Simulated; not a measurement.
Single-point calculation, with input and output: Eu

System: Eu (Im-3m, 1 atom in the cell).
Method: DFT LDA, scalar-relativistic, plane waves, PAW; levels and slopes on a dense k mesh at the converged density, spin-polarised.

The structure derives from an entry of the Crystallography Open Database. Figures and captions count atoms from 1; the log counts them from 0 in places.

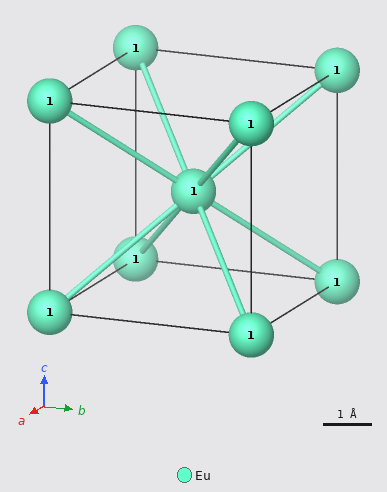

The structure (ball-and-stick view of the cell 2 times as large as that of the calculation, set on its symmetry axes, seen slightly off an axis; atoms are numbered from 1 in the order of the input). An atom can appear more than once, as a periodic image. Near neighbours in the periodic cell (some may lie outside the picture): Eu has 8 Eu at 3.99 Å.

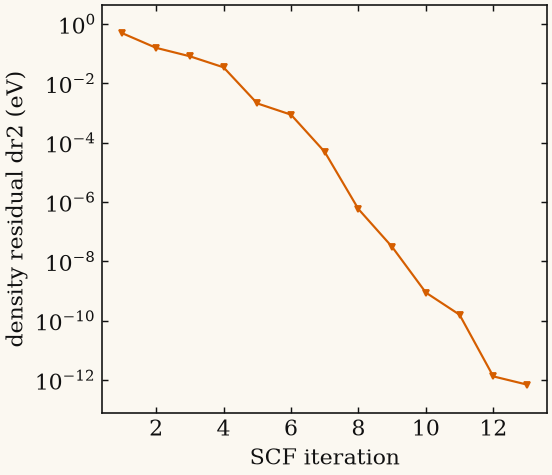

Convergence of the self-consistent field: density residual dr2 against the SCF iteration. The residual falls at every step.

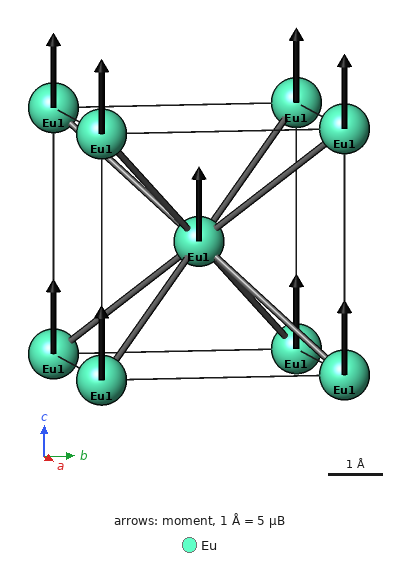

Magnetic moments of the sites as black arrows (ball-and-stick view of the cell 2 times as large as that of the calculation, set on its symmetry axes, seen slightly off an axis; atoms are numbered from 1 in the order of the input); small moments hardly show. The run is collinear, so the axis drawn is arbitrary. Site moments: Eu1 (7.04 μB). They are counted near the atoms and needn't add up to the moment of the cell.

These pictures come from the run below.

The input:
```yaml
crystal:
  lattice:
    - [-2.303, 2.303, 2.303]
    - [2.303, -2.303, 2.303]
    - [2.303, 2.303, -2.303]
  atoms:
    - { symbol: Eu, position: [0.0, 0.0, 0.0], spin: 7.0 }
basis:
  ecutwfc: 420
kpoints:
  mp_grid: { grid: [12, 12, 12] }
hamiltonian:
  xc: lda
  pseudopotentials: { kind: paw }
scf:
  occupations: { method: gaussian, width: 0.05 }
output:
  forces: true
  eigenvalues: true
  eigenstates:
    nscf_kmesh: { grid: [34, 34, 34] }
    top_band: c6
    de_dk: true
    localisation: false
  stress: true
  populations: true
checkpoint:
  write: ck
  compress: false
  write_wavefunctions: false
  write_every: 100000
magnetization:
  spin_polarized: true
```

Run as:
```bash
dft run input.yaml --threads 1 --pin off --max-ram 3072MiB --backend cpu --events-out ev --progress --plain --runs-dir out
```

Output:
```
Eu: projections on atomic orbitals take those of the free atom [Kr 4d10] 4f7 5s2 5p6 5d0 6s2, of charge +0.00 (hamiltonian.pseudopotentials.projection_atoms); the dataset's partial waves leave at most 1.0e-3 of an orbital's norm unspanned inside its sphere
Engine: dft, aarch64-unknown-linux-gnu
Pseudopotentials: kind: paw
Pseudopotential: Eu, paw, valence charge 17, recommended cutoff 420 eV (normal), Eu.paw
Functional definition: SPW92
  exchange = slater_x
  correlation = pw_c
Crystal: 1 atoms, lattice volume = 48.859 Å³
Basis set: ecut = 420 eV, 959 PW (Γ)
Bands: 16, of which v1, the nominal top of the filled ones, is band 9 counted from 1 (8 counted from 0)
Symmetry: 48 space group operations
Space group: Im-3m (ITA 229), of the structure as read, at distance tolerance 3.7e-5 Å
Magnetic group: BNS 229.140 (UNI 1642), of the structure as read, at distance tolerance 3.7e-5 Å
k-points: 72 of 1728
Non-local potential: Eu, projectors of the file, l = 0: 3, l = 1: 2, l = 2: 2, l = 3: 3
PAW form: soft (Blöchl's): semilocal exchange-correlation on the pseudo side does not see the compensation charge
PAW frozen core: Eu, regenerated for the run's functional, and the local potential with it (the file was generated under x = pbe(κ = 0.804, μ = 0.2195149727645171), c = pbe(β = 0.06672455060314922))
PAW one-centre angular grid: Eu, 590 points (default); XC on 64 Gauss nodes
Initial density: superposition of atomic densities (chi_scale 0.1, normalization cell)
Starting moments: Σ|m| = 7 μB on 1 of 1 site
Initial wavefunctions: pseudopotential atomic-orbital guess
Functional: x = slater, c = lda
iter 1 solved again at ethr=2.86e-3 eV; its pass at ethr=3.10e-3 eV (dr2=4.87e-1 eV) is discarded
SCF iter   1: F=—  HF=-8564.437540 eV  |F-HF|=—  |Δ(HF+E_count)|=         —  Δρ=4.99e-2 (↑4.99e-2 ↓1.72e-2)  dr2=4.84e-1  dr2_m=4.72e-1  M=7.193 μB ∫|m|=7.193 μB  β_m=0.30  ethr=2.86e-3  ⟨swp⟩=1.0  Hψ=13648  notcnv=0
Mixer restart at iter 1: flushing history
preconditioner: auto → Kerker (q_TF=auto, 2.288 Å⁻¹)  [metal: Δε(μ)=0.010 eV  Ē_g=3.539 eV  σ=0.050 eV  W_gap=0.11  n_scr=12 (ndim 8)  ℏωp=15.9 eV  f_vac=0.000  D(μ)=4.03/eV (n_scr^D=54)]
spin=Collinear: Kerker preconditioning applied to the charge; magnetization (m = ρ↑ − ρ↓) channel mixes plain (no charge-response kernel on spin).
SCF iter   2: F=—  HF=-8564.704771 eV  |F-HF|=—  |Δ(HF+E_count)|=   2.67e-1  Δρ=3.05e-2 (↑3.05e-2 ↓1.20e-2)  dr2=1.56e-1  dr2_m=1.91e-1  M=7.187 μB ∫|m|=7.187 μB  β_m=0.46  ethr=2.85e-3  ⟨swp⟩=3.0  Hψ=4596  notcnv=0
SCF iter   3: F=—  HF=-8565.084704 eV  |F-HF|=—  |Δ(HF+E_count)|=   3.80e-1  Δρ=1.65e-2 (↑1.65e-2 ↓3.84e-3)  dr2=8.11e-2  dr2_m=4.28e-2  M=7.218 μB ∫|m|=7.218 μB  β_m=0.71  ethr=9.18e-4  ⟨swp⟩=2.6  Hψ=5369  notcnv=0
SCF iter   4: F=—  HF=-8565.407134 eV  |F-HF|=—  |Δ(HF+E_count)|=   3.22e-1  Δρ=4.83e-3 (↑4.83e-3 ↓2.74e-3)  dr2=3.44e-2  dr2_m=1.55e-3  M=7.252 μB ∫|m|=7.252 μB  β_m=0.86  ethr=4.77e-4  ⟨swp⟩=3.3  Hψ=6279  notcnv=0  defer=1
SCF iter   5: F=—  HF=-8565.427489 eV  |F-HF|=—  |Δ(HF+E_count)|=   2.04e-2  Δρ=1.63e-3 (↑1.63e-3 ↓8.82e-4)  dr2=2.09e-3  dr2_m=2.29e-4  M=7.234 μB ∫|m|=7.234 μB  β_m=0.93  ethr=2.02e-4  ⟨swp⟩=3.4  Hψ=6235  notcnv=0  defer=11
SCF iter   6: F=—  HF=-8565.430512 eV  |F-HF|=—  |Δ(HF+E_count)|=   3.02e-3  Δρ=1.10e-3 (↑1.10e-3 ↓2.67e-4)  dr2=8.72e-4  dr2_m=1.45e-4  M=7.229 μB ∫|m|=7.229 μB  β_m=0.96  ethr=1.23e-5  ⟨swp⟩=2.3  Hψ=5125  notcnv=0  defer=39
SCF iter   7: F=—  HF=-8565.430554 eV  |F-HF|=—  |Δ(HF+E_count)|=   4.20e-5  Δρ=2.17e-4 (↑2.17e-4 ↓6.69e-5)  dr2=4.86e-5  dr2_m=4.16e-6  M=7.227 μB ∫|m|=7.227 μB  β_m=0.98  ethr=5.13e-6  ⟨swp⟩=2.2  Hψ=4106  notcnv=0  defer=47
SCF iter   8: F=—  HF=-8565.430561 eV  |F-HF|=—  |Δ(HF+E_count)|=   6.99e-6  Δρ=2.34e-5 (↑2.34e-5 ↓1.50e-5)  dr2=5.73e-7  dr2_m=7.15e-8  M=7.227 μB ∫|m|=7.227 μB  β_m=0.99  ethr=2.86e-7  ⟨swp⟩=2.0  Hψ=3469  notcnv=0  defer=47
SCF iter   9: F=—  HF=-8565.430561 eV  |F-HF|=—  |Δ(HF+E_count)|=   2.40e-7  Δρ=4.99e-6 (↑4.99e-6 ↓3.18e-6)  dr2=3.04e-8  dr2_m=2.52e-9  M=7.227 μB ∫|m|=7.227 μB  β_m=1.00  ethr=3.37e-9  ⟨swp⟩=2.1  Hψ=3476  notcnv=0  defer=47
SCF iter  10: F=—  HF=-8565.430561 eV  |F-HF|=—  |Δ(HF+E_count)|=   5.33e-9  Δρ=7.36e-7 (↑7.36e-7 ↓7.01e-7)  dr2=8.77e-10  dr2_m=8.24e-11  M=7.227 μB ∫|m|=7.227 μB  β_m=1.00  ethr=1.79e-10  ⟨swp⟩=2.2  Hψ=3193  notcnv=0  defer=47
SCF iter  11: F=—  HF=-8565.430561 eV  |F-HF|=—  |Δ(HF+E_count)|=  3.13e-10  Δρ=5.41e-7 (↑5.41e-7 ↓8.74e-8)  dr2=1.57e-10  dr2_m=2.90e-11  M=7.227 μB ∫|m|=7.227 μB  β_m=1.00  ethr=5.16e-12  ⟨swp⟩=2.0  Hψ=2763  notcnv=0  defer=47
SCF iter  12: F=—  HF=-8565.430561 eV  |F-HF|=—  |Δ(HF+E_count)|=  1.15e-10  Δρ=5.12e-8 (↑5.12e-8 ↓1.58e-8)  dr2=1.31e-12  dr2_m=2.94e-13  M=7.227 μB ∫|m|=7.227 μB  β_m=1.00  ethr=1.00e-12  ⟨swp⟩=2.0  Hψ=3539  notcnv=0  defer=47
SCF iter  13: F=-8565.430561 eV  HF=-8565.430561 eV  |F-HF|=1.82e-12  |Δ(HF+E_count)|=  1.82e-12  Δρ=3.97e-8 (↑3.97e-8 ↓4.43e-9)  dr2=6.92e-13  dr2_m=1.80e-13  M=7.227 μB ∫|m|=7.227 μB  ethr=1.00e-12  ⟨swp⟩=4.8  Hψ=8928  notcnv=0
SCF 1 converged in 13 iterations: F = -8565.430561 eV  dr2 = 6.92e-13
  greatest PAW one-centre occupation: 1.001 electrons in one spin orbital (limit 2), on the Eu atom at site 0 (counted from 0), in its partial waves of l = 0
the search or the solves at the SCF's close seem to have found levels that the self-consistency loop had missed (the run counts 1). By its estimate they hold under 1e-12 electrons; where the run keeps them, the occupations were computed again with them
NSCF: frozen V_eff on 1059 k-points
SCF converged after 13 iterations
Magnetization: 7.2267 μB (12.1134 up, 4.8866 down)
Absolute magnetization: 7.2267 μB (∫|ρ↑−ρ↓|, with the PAW one-centre terms)
Spin contamination: 0.0041 ħ² per cell (⟨S²⟩ above its minimum at these occupations)
Per-site moments (μB) at R_I (Å): [(7.0354191101372034, 1.6454266165553386)]
Free energy (F): -8565.430561 eV
Harris-Foulkes:  -8565.430561 eV  (|F-HF|=1.82e-12)
Internal energy: -8565.429261 eV  (E = F + TS)
E sigma→0 (E₀):  -8565.429911 eV
Entropy (-TS):   -0.001301 eV (-1.301 meV/atom)
Fermi energy:    7.389996 eV
--- Per-component energies (eV) ---
  E_band       = -76.650491
  E_kinetic    = 347.237928
  E_local      = -2301.389639  (includes V_loc(G=0)·N_el)
  E_nonlocal   = 484.257628
  E_hartree    = 911.236365
  E_xc         = -172.774400
  E_vxc        = -198.701472  (∫ρ·V_xc dr)
  E_paw        = -6191.117587  (= ΣΔE_a)
  E_vpaw       = -230.527716  (= ΣTr[D̂ρ^β])
  E_aug_tail   = -0.000000  (compensation charges beyond the density's cutoff)
  E_ewald      = -1644.014444
  E_core_change = 1.134888  (= ΣΔE_core)
  E_smearing   = -0.001301  (= −TS)
  E_closure    = -0.000000  (closes the sum)
  Σ components = -8565.430561   (vs F -8565.430561, Δ=0.00e0)
--- Forces (eV/Å), atoms counted from 1 ---
  atom   1  Eu     0.00000000    -0.00000000     0.00000000
  max |Σ_I F_I| component: 2.37e-30 eV/Å
--- Stress (GPa, compression-positive) ---
       -3.558824      -0.000000      -0.000000
        0.000000      -3.558824       0.000000
       -0.000000      -0.000000      -3.558824
  P = ⅓ Tr σ = -3.5588 GPa (-35.588 kbar)
--- Band table (eV; the first three rows and the last of 144) ---
  k-point 0 ↑: bands = ["-34.2936", "-12.9384", "-12.9384", "-12.9384", "3.2821", "6.8303", "6.8303", "6.8303", "6.9596", "6.9596", "6.9596", "6.9952", "9.0091", "9.0091", "9.0091", "10.5309"]
  k-point 1 ↑: bands = ["-34.2924", "-12.9575", "-12.9447", "-12.9384", "3.4203", "6.8302", "6.8322", "6.8345", "6.9531", "6.9561", "6.9567", "6.9849", "8.9146", "8.9684", "9.1560", "10.3953"]
  k-point 2 ↑: bands = ["-34.2891", "-13.0091", "-12.9618", "-12.9384", "3.8176", "6.8305", "6.8365", "6.8474", "6.9364", "6.9367", "6.9503", "6.9738", "8.6747", "8.7670", "9.5790", "10.2288"]
  k-point 71 ↓: bands = ["-31.2904", "-10.8982", "-10.8982", "-10.8982", "7.2416", "7.2416", "10.9619", "10.9619", "10.9619", "11.2119", "11.5196", "11.5196", "11.5196", "12.8121", "12.8121", "12.8121"]
--- Löwdin populations: 1 site ---
  site symbol       q [e]    m [muB]
     0     Eu     16.9701     7.2189
  spilling = 0.001761 (of n_electrons = 17.000000)
--- Fermi surface from the table of eigenstates, both spin states counted (twice the sheets' area in a run without spin) ---
  How far the three rows differ hints at the mesh's error and does not bound it.
  reading                E - E_F (eV)   area (Å⁻²)  resistivity times mean free path along x, y, z (Ω·m²), under one mean free path over the surface
  by tetrahedra                0.0013       12.270  2.4916e-15  2.4916e-15  2.4916e-15
  by the states' slopes        0.0023       12.353  2.4749e-15  2.4749e-15  2.4749e-15
  on every second point       -0.0007       12.224  2.5010e-15  2.5010e-15  2.5010e-15
```

Summary:

```json
{"quantity": "outcome", "value": "converged"}
{"quantity": "space group (tolerance 0.01 Å)", "value": "Im-3m (229)"}
{"quantity": "electrons treated", "value": "17"}
{"quantity": "free energy", "value": "−8565.4306 eV"}
{"quantity": "Fermi energy", "value": "7.390 eV"}
{"quantity": "net moment of the cell", "value": "7.23 μB"}
{"quantity": "integrated absolute moment", "value": "7.23 μB"}
{"quantity": "pressure", "value": "−3.56 GPa"}
{"quantity": "largest force (length of the vector)", "value": "under 0.001 eV/Å"}
{"quantity": "hardware", "value": "1 thread of Arm Neoverse V1, 112 GiB of memory available, shared host"}
{"quantity": "wall time", "value": "61 s"}
{"quantity": "peak memory", "value": "0.88 GiB"}
```
